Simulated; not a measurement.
# Magnetic state of GdFe2Si2 from several starts, part 2 of 3

Does GdFe2Si2 prefer parallel or opposed moments?

Plane-wave spin-polarised DFT; first run at PBE with U = 6 eV on Gd f; each input names its own settings.

So far, largest site moment (μB): step 2 (start 1: ferro +++) 7.07.

### 3. Start 2: antiferro q=(0,1/2,0) +−−++−

Level of this step: PBE with U = 6 eV on Gd f; plane-wave spin-polarised DFT, collinear, PAW, self-consistent single point; PAW set soft_1.

Wavevectors q are in fractions of the reciprocal vectors of the first cell as typed.

Now an order with opposed moments, at the same cutoff and smearing.

The cell is doubled to 10 atoms to hold this order.

input.yaml

```yaml
crystal:
  lattice:
    - [-1.9504315597, 1.9504315597, 4.949544915]
    - [3.9008631194, -3.9008631194, 9.89908983]
    - [1.9504315597, 1.9504315597, -4.949544915]
  atoms:
    - { symbol: Gd, position: [0.0, 0.0, 0.0], spin: 7.0 }
    - { symbol: Gd, position: [0.0, 0.5, 0.0], spin: -7.0 }
    - { symbol: Fe, position: [0.25, 0.375, 0.5], spin: -2.8 }
    - { symbol: Fe, position: [0.25, 0.875, 0.5], spin: 2.8 }
    - { symbol: Fe, position: [0.75, 0.125, 0.5], spin: 2.8 }
    - { symbol: Fe, position: [0.75, 0.625, 0.5], spin: -2.8 }
    - { symbol: Si, position: [0.36974007, 0.184870035, 0.0] }
    - { symbol: Si, position: [0.36974007, 0.684870035, 0.0] }
    - { symbol: Si, position: [0.63025993, 0.315129965, 0.0] }
    - { symbol: Si, position: [0.63025993, 0.815129965, 0.0] }
magnetization:
  spin_polarized: true
kpoints:
  mp_grid: { grid: [12, 6, 12] }
hamiltonian:
  xc: pbe
  hubbard:
    sites: [{ species: Gd, l: f, u_eff: 6.0 }]
    projectors: ortho-atomic
  pseudopotentials: { kind: paw, paw: { folder: soft_1 } }
scf:
  occupations: { method: fermi_dirac, width: 0.05 }
  lower_state_search: "off"
checkpoint:
  write: ground.run
  compress: false
  write_wavefunctions: false
  write_every: 100000
```

Run with:

```sh
dft run input.yaml --threads 4 --pin off --max-ram 8192MiB --backend cpu --events-out ev --progress --plain --runs-dir out
```

Numbers of over 12 decimals in the logs are rounded to 6 here.

Log:

```text
basis.fft_grid_basis auto: the FFT boxes are laid along the combinations [[1, 0, 1], [0, 1, 2], [0, 0, 1]] of the cell's own vectors, 3.901, 7.802 and 5.666 Å long. The dense box has 27×54×40 points. Along the cell's own vectors, as sized, it would have 40×80×40, 2.19 times as many. Of the 4 symmetry operations that the crystal satisfies within crystal.symmetry.tolerance (time reversal apart; of a slab, those that ke [...]
Engine: dft, aarch64-unknown-linux-gnu
Pseudopotentials: kind: paw
Pseudopotential: Gd, paw, valence charge 18, recommended cutoff 420 eV (normal), soft_1/Gd.paw
Pseudopotential: Fe, paw, valence charge 16, recommended cutoff 420 eV (normal), soft_1/Fe.paw
Pseudopotential: Si, paw, valence charge 4, recommended cutoff 420 eV (normal), soft_1/Si.paw
Functional definition: PBE
  parameter kappa = 0.804
  parameter beta = 0.066725
  exchange = pbe_x(kappa = kappa, mu = beta*pi^2/3)
  correlation = pbe_c(beta = beta)
Crystal: 10 atoms, lattice volume = 150.632 Å³
Basis set: ecut = 420 eV, 2987 PW (Γ), FFT grids on a1+a3, a2+2a3, a3
Bands: 85, of which v1, the nominal top of the filled ones, is band 58 counted from 1 (57 counted from 0)
Symmetry: 4 space group operations
Space group: C2/m (ITA 12), of the structure as read, at distance tolerance 5.3e-5 Å
Magnetic group: BNS 12.63 (UNI 70), of the structure as read, at distance tolerance 5.3e-5 Å
k-points: 242 of 864
Non-local potential: Gd, projectors of the file, l = 0: 3, l = 1: 2, l = 2: 2, l = 3: 3
Non-local potential: Fe, projectors of the file, l = 0: 3, l = 1: 2, l = 2: 3, l = 3: 1
Non-local potential: Si, projectors of the file, l = 0: 2, l = 1: 2, l = 2: 1
PAW form: soft (Blöchl's): semilocal exchange-correlation on the pseudo side does not see the compensation charge
PAW one-centre angular grid: Gd, 590 points (default); XC on 64 Gauss nodes
PAW one-centre angular grid: Fe, 590 points (default); XC on 64 Gauss nodes
PAW one-centre angular grid: Si, 110 points (default); XC on 64 Gauss nodes
Initial density: superposition of atomic densities (chi_scale 0.1, normalization cell, long waves kept (reshape's long-wave potential 0.00 eV rms))
Starting moments: Σ|m| = 25.2 μB on 6 of 10 sites
Starting magnetic order: antiferromagnet; a translation exchanges its spin sublattices: spin-degenerate at every k-point
Initial wavefunctions: pseudopotential atomic-orbital guess
Functional: x = pbe(κ = 0.804, μ = 0.219515), c = pbe(β = 0.066725)
SCF iter   1: F=—  HF=-39131.403789 eV  |F-HF|=—  |Δ(HF+E_count)|=         —  Δρ=1.87e-1 (↑1.87e-1 ↓1.87e-1)  dr2=1.37e1  dr2_m=4.40e1  M=0.000 μB ∫|m|=23.021 μB  β_m=0.30  ethr=3.10e-3  ⟨swp⟩=6.0  Hψ=82163  notcnv=0  defer=226
preconditioner: auto → Kerker (q_TF=auto, 2.612 Å⁻¹)  [metal: Δε(μ)=0.002 eV  Ē_g=9.953 eV  σ=0.050 eV  W_gap=0.01  n_scr=56 (ndim 8)  ℏωp=27.1 eV  f_vac=0.000  D(μ)=8.05/eV (n_scr^D=72)]
spin=Collinear: Kerker preconditioning applied to the charge; magnetization (m = ρ↑ − ρ↓) channel mixes plain (no charge-response kernel on spin).
SCF iter   2: F=—  HF=-39133.090927 eV  |F-HF|=—  |Δ(HF+E_count)|=    1.69e0  Δρ=1.37e-1 (↑1.37e-1 ↓1.37e-1)  dr2=5.20e0  dr2_m=2.52e1  M=0.000 μB ∫|m|=21.537 μB  β_m=0.30  ethr=3.10e-3  ⟨swp⟩=3.0  Hψ=39731  notcnv=0  defer=4049
SCF iter   3: F=—  HF=-39134.613104 eV  |F-HF|=—  |Δ(HF+E_count)|=    1.52e0  Δρ=9.83e-2 (↑9.83e-2 ↓9.83e-2)  dr2=1.35e0  dr2_m=1.30e1  M=0.000 μB ∫|m|=21.484 μB  β_m=0.30  ethr=3.10e-3  ⟨swp⟩=3.6  Hψ=32408  notcnv=0  defer=4095
SCF iter   4: F=—  HF=-39135.285058 eV  |F-HF|=—  |Δ(HF+E_count)|=   6.72e-1  Δρ=7.40e-2 (↑7.40e-2 ↓7.40e-2)  dr2=4.24e-1  dr2_m=7.51e0  M=0.000 μB ∫|m|=21.118 μB  β_m=0.30  ethr=1.16e-3  ⟨swp⟩=3.3  Hψ=35755  notcnv=0  defer=3938
SCF iter   5: F=—  HF=-39135.781421 eV  |F-HF|=—  |Δ(HF+E_count)|=   4.96e-1  Δρ=5.50e-2 (↑5.50e-2 ↓5.50e-2)  dr2=1.46e-1  dr2_m=4.15e0  M=0.000 μB ∫|m|=20.865 μB  β_m=0.30  ethr=3.66e-4  ⟨swp⟩=3.5  Hψ=25174  notcnv=0  defer=3946
SCF iter   6: F=—  HF=-39136.059232 eV  |F-HF|=—  |Δ(HF+E_count)|=   2.78e-1  Δρ=4.00e-2 (↑4.00e-2 ↓4.00e-2)  dr2=6.91e-3  dr2_m=2.20e0  M=0.000 μB ∫|m|=20.679 μB  β_m=0.30  ethr=1.26e-4  ⟨swp⟩=3.2  Hψ=37617  notcnv=0  defer=3985
SCF iter   7: F=—  HF=-39136.226115 eV  |F-HF|=—  |Δ(HF+E_count)|=   1.67e-1  Δρ=3.06e-2 (↑3.06e-2 ↓3.06e-2)  dr2=6.04e-3  dr2_m=1.29e0  M=0.000 μB ∫|m|=20.417 μB  β_m=0.30  ethr=5.96e-6  ⟨swp⟩=2.1  Hψ=33205  notcnv=0  defer=3985
Mixer restart at iter 7: flushing history
spin-set hold released at iteration 7 (site moments contracting): the magnetisation degrees of freedom join the quasi-Newton model from the next iteration; the mixer history was flushed
SCF iter   8: F=—  HF=-39136.327212 eV  |F-HF|=—  |Δ(HF+E_count)|=   1.01e-1  Δρ=2.40e-2 (↑2.40e-2 ↓2.40e-2)  dr2=4.20e-3  dr2_m=7.97e-1  M=0.000 μB ∫|m|=20.163 μB  β_m=0.65  ethr=5.21e-6  ⟨swp⟩=3.1  Hψ=30088  notcnv=0  defer=3981
SCF iter   9: F=—  HF=-39136.545522 eV  |F-HF|=—  |Δ(HF+E_count)|=   2.18e-1  Δρ=1.05e-2 (↑1.05e-2 ↓1.05e-2)  dr2=2.45e-1  dr2_m=8.78e-2  M=0.000 μB ∫|m|=19.187 μB  β_m=0.82  ethr=3.62e-6  ⟨swp⟩=4.5  Hψ=42298  notcnv=0  defer=3997
[...]
SCF iter  80: F=—  HF=-39136.620474 eV  |F-HF|=—  |Δ(HF+E_count)|=   2.08e-3  Δρ=9.99e-4 (↑9.99e-4 ↓9.99e-4)  dr2=7.20e-3  dr2_m=1.51e-4  M=0.000 μB ∫|m|=14.826 μB  β_m=0.00  ethr=2.54e-9  ⟨swp⟩=5.3  Hψ=63387  notcnv=0  defer=4093  recentre
[...]
SCF iter  82: F=—  HF=-39136.619910 eV  |F-HF|=—  |Δ(HF+E_count)|=   1.46e-3  Δρ=6.50e-4 (↑6.50e-4 ↓6.50e-4)  dr2=2.75e-3  dr2_m=1.21e-4  M=0.000 μB ∫|m|=14.788 μB  β_m=0.00  ethr=2.54e-9  ⟨swp⟩=5.0  Hψ=61595  notcnv=0  defer=4082
SCF iter  83: F=—  HF=-39136.619052 eV  |F-HF|=—  |Δ(HF+E_count)|=   8.58e-4  Δρ=5.55e-4 (↑5.55e-4 ↓5.55e-4)  dr2=2.13e-3  dr2_m=7.87e-5  M=0.000 μB ∫|m|=14.579 μB  β_m=0.00  ethr=2.54e-9  ⟨swp⟩=4.8  Hψ=56208  notcnv=0  defer=4082
SCF iter  84: F=—  HF=-39136.617477 eV  |F-HF|=—  |Δ(HF+E_count)|=   1.57e-3  Δρ=5.13e-4 (↑5.13e-4 ↓5.13e-4)  dr2=1.89e-3  dr2_m=6.23e-5  M=0.000 μB ∫|m|=15.310 μB  β_m=0.00  ethr=2.54e-9  ⟨swp⟩=5.6  Hψ=64951  notcnv=0  defer=4081
SCF iter  85: F=—  HF=-39136.615889 eV  |F-HF|=—  |Δ(HF+E_count)|=   1.59e-3  Δρ=7.26e-4 (↑7.26e-4 ↓7.26e-4)  dr2=3.51e-3  dr2_m=2.00e-4  M=0.000 μB ∫|m|=15.915 μB  β_m=0.00  ethr=2.54e-9  ⟨swp⟩=4.9  Hψ=62028  notcnv=0  defer=4094
Error: SIGTERM received: cancelled by the caller after 85 completed SCF iterations
```

Run time: 7.2 min. Hardware: 4 threads of Arm Neoverse V2, shared host; peak memory 4.2 GiB.

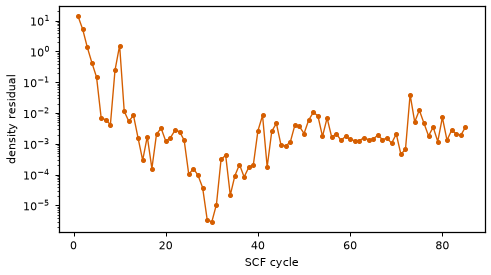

Residual by cycle in this run.

The run was cut off at its time limit.

After 85 cycles the residual stands at 0.0035.

The program's message: “Error: SIGTERM received: cancelled by the caller after 85 completed SCF iterations”

### 4. Run 3 (antiferro q=(0,0,1/2) +−+−−+)

A self-consistent run from these starting moments shows which magnetic state they lead to.

This order needs a doubled cell of 10 atoms.

input.yaml, the sections that differ from step 3:

```yaml
crystal:
  lattice:
    - [-1.9504315597, 1.9504315597, 4.949544915]
    - [1.9504315597, -1.9504315597, 4.949544915]
    - [3.9008631194, 3.9008631194, -9.89908983]
  atoms:
    - { symbol: Gd, position: [0.0, 0.0, 0.0], spin: 7.0 }
    - { symbol: Gd, position: [0.0, 0.0, 0.5], spin: -7.0 }
    - { symbol: Fe, position: [0.25, 0.75, 0.25], spin: 2.8 }
    - { symbol: Fe, position: [0.25, 0.75, 0.75], spin: -2.8 }
    - { symbol: Fe, position: [0.75, 0.25, 0.25], spin: -2.8 }
    - { symbol: Fe, position: [0.75, 0.25, 0.75], spin: 2.8 }
    - { symbol: Si, position: [0.36974007, 0.36974007, 0.0] }
    - { symbol: Si, position: [0.36974007, 0.36974007, 0.5] }
    - { symbol: Si, position: [0.63025993, 0.63025993, 0.0] }
    - { symbol: Si, position: [0.63025993, 0.63025993, 0.5] }
kpoints:
  mp_grid: { grid: [12, 12, 6] }
# magnetization, hamiltonian, scf, checkpoint: as in step 3
```

Log:

```text
[...]
Crystal: 10 atoms, lattice volume = 150.632 Å³
Basis set: ecut = 420 eV, 2967 PW (Γ), FFT grids on a1+a2+a3, a2, −a1+a2
Bands: 85, of which v1, the nominal top of the filled ones, is band 58 counted from 1 (57 counted from 0)
Symmetry: 4 space group operations
[...]
k-points: 260 of 864
[...]
Starting moments: Σ|m| = 25.2 μB on 6 of 10 sites
[...]
Free energy (F): -39136.654748 eV
[...]
Internal energy: -39136.584683 eV  (E = F + TS)
E sigma→0 (E₀):  -39136.619715 eV
Entropy (-TS):   -0.070064 eV (-7.006 meV/atom)
Fermi energy:    14.586937 eV
[...]
Occupation matrices written to <dir>
[key lines of the parts left out:]
SCF converged after 19 iterations
Magnetization: 0.0000 μB (58.0000 up, 58.0000 down)
```

Wall time 85 s (4 threads); peak memory 4.5 GiB.

Site moment by atom:

```
atom  site moment (μB)
 Gd1              7.07
 Gd2             -7.07
 Fe3              0.69
 Fe4             -0.69
 Fe5             -0.69
 Fe6              0.69
 Si7              0.00
 Si8              0.00
 Si9              0.00
Si10              0.00
```

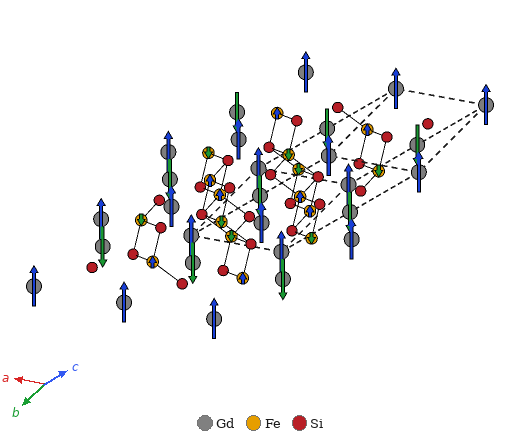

Site moment as arrows, the longest 7.07 μB. Up and down stand for the sign. Arrows give size and sign along the axis of quantisation, drawn up and down the page. Each arrow also spans its atom, so small moments look longer than they are. The two directions have two colours. 2×2×1 cells are drawn. Some periodic images of atoms are drawn too.

The run ends antiferromagnetic, with moments up to 7.07 μB, 0.372 meV an atom below the first run in free energy.

### 5. Start 4: antiferro q=(1/2,1/2,1/2) +−+−−+

The density is converged from the given moments; the state reached depends on that start.

The cell is doubled to 10 atoms to hold this order.

This run holds the same structure in another cell (a 5.666 → 11.332 Å, b 5.666 → 9.899 Å, c 11.332 → 3.901 Å, α 139.7 → 90.0°, β 139.7 → 69.9°, γ 58.3 → 29.1°).

input.yaml, the sections that differ from step 4:

```yaml
crystal:
  lattice:
    - [-3.9008631194, 3.9008631194, 9.89908983]
    - [0.0, 0.0, 9.89908983]
    - [0.0, 3.9008631194, 0.0]
  atoms:
    - { symbol: Gd, position: [0.0, 0.0, 0.0], spin: 7.0 }
    - { symbol: Gd, position: [0.5, 0.0, 0.0], spin: -7.0 }
    - { symbol: Fe, position: [0.5, 0.75, 0.5], spin: 2.8 }
    - { symbol: Fe, position: [0.0, 0.75, 0.5], spin: -2.8 }
    - { symbol: Fe, position: [0.0, 0.25, 0.5], spin: -2.8 }
    - { symbol: Fe, position: [0.5, 0.25, 0.5], spin: 2.8 }
    - { symbol: Si, position: [0.0, 0.36974007, 0.0] }
    - { symbol: Si, position: [0.5, 0.36974007, 0.0] }
    - { symbol: Si, position: [0.0, 0.63025993, 0.0] }
    - { symbol: Si, position: [0.5, 0.63025993, 0.0] }
kpoints:
  mp_grid: { grid: [6, 12, 12] }
# magnetization, hamiltonian, scf, checkpoint: as in step 4
```

Log:

```text
[...]
Crystal: 10 atoms, lattice volume = 150.632 Å³
Basis set: ecut = 420 eV, 2985 PW (Γ)
Bands: 85, of which v1, the nominal top of the filled ones, is band 58 counted from 1 (57 counted from 0)
Symmetry: 8 space group operations
[...]
k-points: 172 of 864
[...]
Starting moments: Σ|m| = 25.2 μB on 6 of 10 sites
[...]
Free energy (F): -39136.615235 eV
[...]
Internal energy: -39136.527183 eV  (E = F + TS)
E sigma→0 (E₀):  -39136.571209 eV
Entropy (-TS):   -0.088052 eV (-8.805 meV/atom)
Fermi energy:    14.524372 eV
[...]
Occupation matrices written to <dir>
[key lines of the parts left out:]
SCF converged after 23 iterations
Magnetization: 0.0000 μB (58.0000 up, 58.0000 down)
```

The job ended after 75 s (4 threads; peak memory 3.2 GiB).

The run ends antiferromagnetic, with moments up to 7.06 μB; some typed moments fell under 0.15 μB, 3.58 meV an atom above the first run in free energy.

### 6. Start 5: antiferro q=(0,1/2,0) +−+−+−

This order needs a doubled cell of 10 atoms.

This run holds the same structure in another cell (a 11.332 → 5.666 Å, b 9.899 → 11.332 Å, c 3.901 → 5.666 Å, α 90.0 → 139.7°, β 69.9 → 139.7°, γ 29.1 → 58.3°).

input.yaml, the sections that differ from step 5:

```yaml
crystal:
  lattice:
    - [-1.9504315597, 1.9504315597, 4.949544915]
    - [3.9008631194, -3.9008631194, 9.89908983]
    - [1.9504315597, 1.9504315597, -4.949544915]
  atoms:
    - { symbol: Gd, position: [0.0, 0.0, 0.0], spin: 7.0 }
    - { symbol: Gd, position: [0.0, 0.5, 0.0], spin: -7.0 }
    - { symbol: Fe, position: [0.25, 0.375, 0.5], spin: 2.8 }
    - { symbol: Fe, position: [0.25, 0.875, 0.5], spin: -2.8 }
    - { symbol: Fe, position: [0.75, 0.125, 0.5], spin: 2.8 }
    - { symbol: Fe, position: [0.75, 0.625, 0.5], spin: -2.8 }
    - { symbol: Si, position: [0.36974007, 0.184870035, 0.0] }
    - { symbol: Si, position: [0.36974007, 0.684870035, 0.0] }
    - { symbol: Si, position: [0.63025993, 0.315129965, 0.0] }
    - { symbol: Si, position: [0.63025993, 0.815129965, 0.0] }
kpoints:
  mp_grid: { grid: [12, 6, 12] }
# magnetization, hamiltonian, scf, checkpoint: as in step 5
```

Log:

```text
[...]
Crystal: 10 atoms, lattice volume = 150.632 Å³
Basis set: ecut = 420 eV, 2987 PW (Γ), FFT grids on a1+a3, a2+2a3, a3
Bands: 85, of which v1, the nominal top of the filled ones, is band 58 counted from 1 (57 counted from 0)
Symmetry: 2 space group operations
[...]
k-points: 242 of 864 (time reversal used)
[...]
Free energy (F): -39136.622475 eV
[...]
Internal energy: -39136.533684 eV  (E = F + TS)
E sigma→0 (E₀):  -39136.578079 eV
Entropy (-TS):   -0.088791 eV (-8.879 meV/atom)
Fermi energy:    14.536374 eV
[...]
Occupation matrices written to <dir>
[key lines of the parts left out:]
SCF converged after 42 iterations
Magnetization: 0.0000 μB (58.0000 up, 58.0000 down)
```

It took 4.8 min on 4 threads; peak memory 4.1 GiB; 19 min of CPU time.

The run ends antiferromagnetic, with moments up to 7.07 μB; some typed moments turned over, 2.86 meV an atom above the first run in free energy.

[end of part 2 of 3]

[Logs and program files are shortened in this print: banners, set-up blocks, solver, clock and traceback lines can be left out without a mark of their own.]

[Logs are printed without paths, hosts, clocks, repeated set-up lines and the standing remarks that a program may print on its own settings, such as how far it seeks lower states.]

[Hosts, paths, dates, database ids (printed as entryN), source tags and the programs' standing remarks are cut or masked in the printed files.]

[Where a cell is said to come from a database of computed structures, the database is the Materials Project.]
